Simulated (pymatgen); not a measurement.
# X-ray and neutron powder patterns of KAgF₃

KAgF₃ (space group Pm3̄m, No. 221); a = 4.313 Å (computed by DFT). The two patterns below are simulations from the same structure, for Co Kα radiation (1.7903 Å) and neutrons of 1.225 Å (without magnetic scattering). The axis d doesn’t depend on the wavelength, so lines of the same planes stand at the same place.

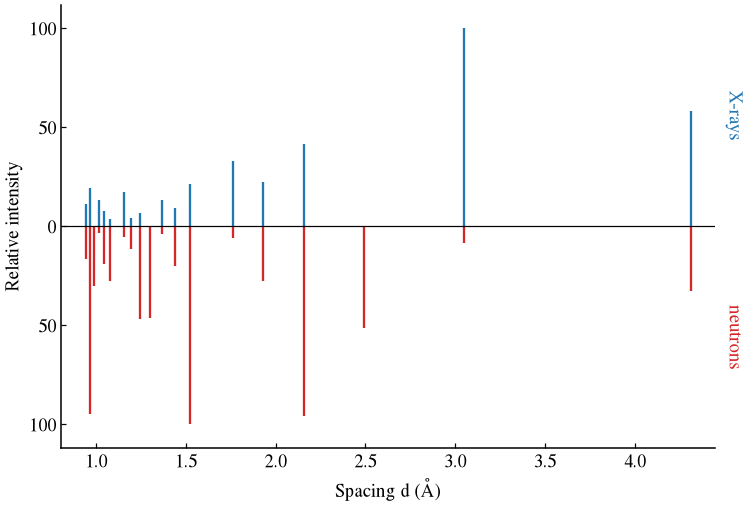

In the range that both cover, (110) (d = 3.050 Å) is the strongest line with X-rays and (220) (d = 1.525 Å) with neutrons. (220) goes from 22 % with X-rays to 100 % with neutrons. (110) goes from 100 % with X-rays to 8 % with neutrons. X-rays scatter from electrons, so Ag with 47 of them outweighs F with 9, and the atoms' scattering falls off towards small d. Neutrons scatter from nuclei, without such a fall-off, and with scattering lengths that have nothing to do with the number of electrons: 5.9 fm for Ag, 3.7 fm for K and 5.7 fm for F. The X-ray pattern was computed with B factors of 0.9 to 1.3 Å², the neutron pattern with the atoms at rest. Both patterns are scaled to their strongest line in the range shown; lines under about 1 % are missing. Whether KAgF₃ takes this structure at room conditions isn't tested here.

Measured cost of the runs behind these results (pymatgen, KAgF3), all on 1 thread of Arm Neoverse V2, shared host:

| run | wall time |
| --- | --- |
| X-ray powder pattern | 1.2 s |
| neutron powder pattern | 1.2 s |
